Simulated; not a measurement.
# Work functions of 9 metals against electronegativity: Cs, Rb, Na, Li, Zr, Zn, Hf, Ru, Os (PBEsol)

How far does a number tabulated for the element predict the work function of the metal?

All values are computed: unnamed code, PBEsol, plane waves, scalar-relativistic unless marked; slabs or sheets with vacuum, the vacuum level from the planar mean of the electrostatic potential.

| metal and face | Pauling electronegativity | work function (eV) | line (eV) |
| --- | --- | --- | --- |
| (111) face of bcc Cs | 0.79 | 1.97 | 2.47 |
| (111) face of bcc Rb | 0.82 | 2.12 | 2.53 |
| (111) face of bcc Na | 0.93 | 2.64 | 2.75 |
| (210) face of bcc Li | 0.98 | 3.02 | 2.85 |
| (100) face of hcp Zr | 1.33 | 3.92 | 3.56 |
| (100) face of hcp Zn | 1.65 | 4.32 | 4.20 |
| (001) face of hcp Hf | 1.3 | 4.41 | 3.50 |
| (100) face of hcp Ru | 2.2 | 4.89 | 5.31 |
| (100) face of hcp Os | 2.2 | 5.19 | 5.31 |

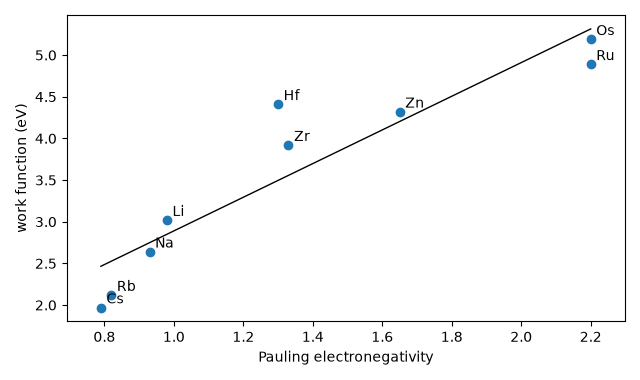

Computed work functions (points) and the least-squares line.

A least-squares line gives work function = 2.02 × electronegativity + 0.87 eV, with correlation 0.93. The line misses the rows by 0.35 eV on average, and their plain mean by 1.04 eV, so the line does better. Both numbers measure how tightly the outermost electrons are held, so they rise together. The largest miss is Hf, 0.91 eV above the line; the surface dipole and the bulk Fermi level, which such a number can't hold, differ with face and density.

**Worked step.** For Zr: 2.02 × 1.33 + 0.87 = 3.56 eV, against 3.92 eV computed.

One face a metal, thin 1×1 slabs on database lattices.

Wall times in the study that this comes from, which may hold more runs than are used here (PBEsol, cutoff 420 eV), on shared hosts:

| run | formula | atoms | k-mesh | hardware | runs | wall time |
| --- | --- | --- | --- | --- | --- | --- |
| relaxation of atoms | Cs | 12 | 3×3×1 | 4 threads of AMD EPYC 7R13 (Zen 3) | 1 | 40 s |
| SCF, states at listed k-points, fields at the nuclei and DOS | Cs | 12 | 6×6×1 | 4 threads of AMD EPYC 7R13 (Zen 3) | 1 | 4.1 min |
| relaxation of atoms | various | 6 to 12 | 6×6×1 to 12×12×1 | 4 threads of Arm Neoverse V1 | 5 | 27 to 94 s each |
| SCF, states at listed k-points, fields at the nuclei and DOS | various | 6 to 12 | 6×6×1 to 12×12×1 | 4 threads of Arm Neoverse V1 | 5 | 26 s to 3.7 min each |
| relaxation of atoms | Li | 12 | 8×4×1 | 2 threads of Intel Xeon Platinum 8488C (Sapphire Rapids) | 1 | 24 s |
| SCF, states at listed k-points, fields at the nuclei and DOS | Li | 12 | 10×6×1 | 2 threads of Intel Xeon Platinum 8488C (Sapphire Rapids) | 1 | 27 s |
| relaxation of atoms | Zr; Zn | 12 to 14 | 10×6×1 to 12×6×1 | 4 threads of Intel Xeon 6975P-C (Granite Rapids) | 2 | 55 to 72 s each |
| SCF, states at listed k-points, fields at the nuclei and DOS | Zr; Zn | 12 to 14 | 12×8×1 to 14×8×1 | 4 threads of Intel Xeon 6975P-C (Granite Rapids) | 2 | 43 to 49 s each |
